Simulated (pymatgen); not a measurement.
# AgIO₃ seen with X-rays and with neutrons

AgIO₃ in the orthorhombic space group Pbca; a = 5.715 Å, b = 5.982 Å and c = 17.249 Å (computed by DFT). Both patterns were computed from this one structure by kinematic theory, for X-rays of 0.8266 Å and neutrons of 2.0775 Å (nuclear scattering alone). The axis d doesn’t depend on the wavelength, so lines of the same planes stand at the same place.

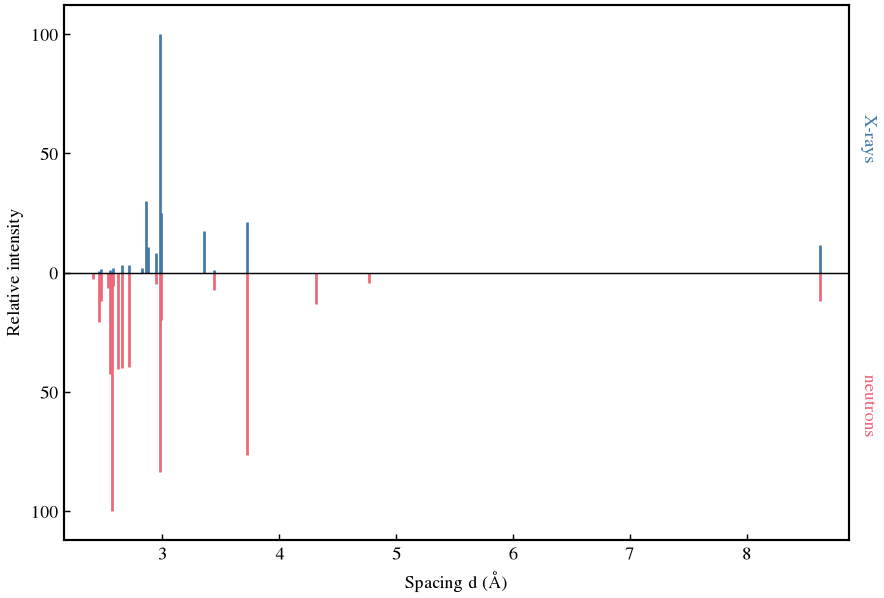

In the range that both cover, (114) (d = 2.983 Å) is the strongest line with X-rays and (106) (d = 2.568 Å) with neutrons. (112) goes from 21 % with X-rays to 76 % with neutrons. X-rays scatter from electrons, so I with 53 of them outweighs O with 8, and the atoms' scattering falls off towards small d. Neutrons scatter from nuclei, without such a fall-off, and with scattering lengths that have nothing to do with the number of electrons: 5.3 fm for I, 5.9 fm for Ag and 5.8 fm for O. The X-ray pattern was computed with B factors of 0.3 to 0.5 Å², the neutron pattern with B factors of 0.3 to 0.8 Å². Both patterns are scaled to their strongest line in the range shown; lines under about 2 % are missing. The run says nothing on whether this crystal structure is the stable one.

What the underlying runs cost (pymatgen, AgIO3), all on 1 thread of Arm Neoverse V2, shared host:

| run | wall time |
| --- | --- |
| X-ray powder pattern | 1.4 s |
| neutron powder pattern | 1.3 s |
